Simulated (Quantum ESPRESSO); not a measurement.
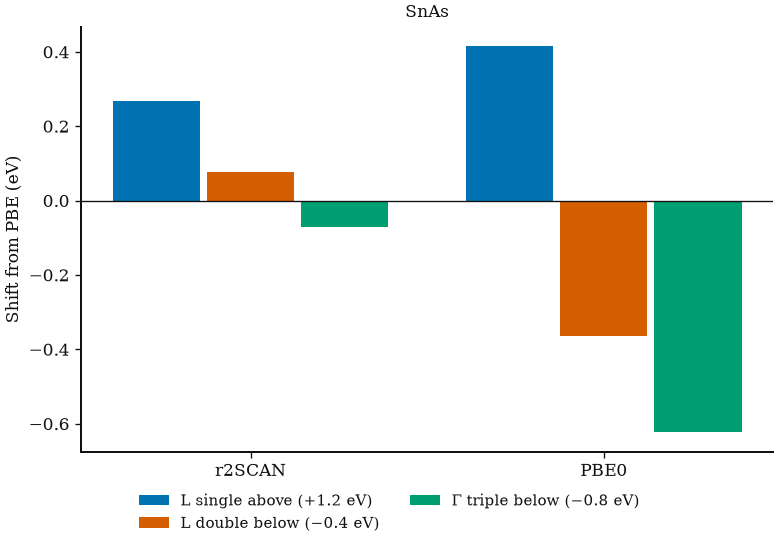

Levels near the Fermi level of rocksalt SnAs, space group Fm-3m (No. 225), 2 atoms in the primitive cell (cubic a = 5.681 Å), a metal, by three methods on one cell, as shifts from PBE. Each level is counted from the Fermi level of its run and named by k point, degeneracy (spin aside) and side; the legend gives its PBE energy. The cell is at 5 GPa in PBE.

**Which method departs most from PBE, and how?**

PBE0: it moves L single above by +0.42 eV, L double below by −0.36 eV and Γ triple below by −0.62 eV. Exact exchange pushes filled levels down from the Fermi level and so widens the occupied bands. At these levels the other method stays within 0.27 eV of PBE.

| method | L single above (eV) | L double below (eV) | Γ triple below (eV) |
| --- | --- | --- | --- |
| PBE | 1.21 | −0.37 | −0.83 |
| r2SCAN | 1.47 | −0.29 | −0.91 |
| PBE0 | 1.62 | −0.73 | −1.46 |

Settings. PBE: SG15 PBE 1.2, 6×6×6 k mesh, 952 eV cutoff, Fermi-Dirac smearing of 0.05 eV (Quantum ESPRESSO 7.5). r2SCAN: SG15 PBE 1.2, 6×6×6 k mesh, 952 eV cutoff, Fermi-Dirac smearing of 0.05 eV (Quantum ESPRESSO 7.5). PBE0: SG15 PBE 1.2, 6×6×6 k mesh, 952 eV cutoff, Fermi-Dirac smearing of 0.05 eV (Quantum ESPRESSO). No run carries moments or holds spin-orbit coupling.

The k mesh is coarse. Spin-orbit coupling is left out, which matters for Sn and As. r2SCAN and PBE0: the potentials were made for another functional. PBE0: unscreened exact exchange wrongly thins out the states at the Fermi level of a metal. The Fermi levels are those of this mesh and smearing.

Wall times with 2 atoms in the input: PBE single point, 19 s on 2 threads of Arm Neoverse V2; r2SCAN single point, 2 min on 2 MPI ranks of Intel Xeon 6975P-C (Granite Rapids); PBE0 single point, 12 min on 4 MPI ranks of Arm Neoverse V1. Launch command of the longest: `OMP_NUM_THREADS=1 mpirun -n 4 pw.x -nk 4 -in pw.in > pw.out`. The times give a sense of scale, and aren't a controlled comparison. The hosts were shared with other jobs.
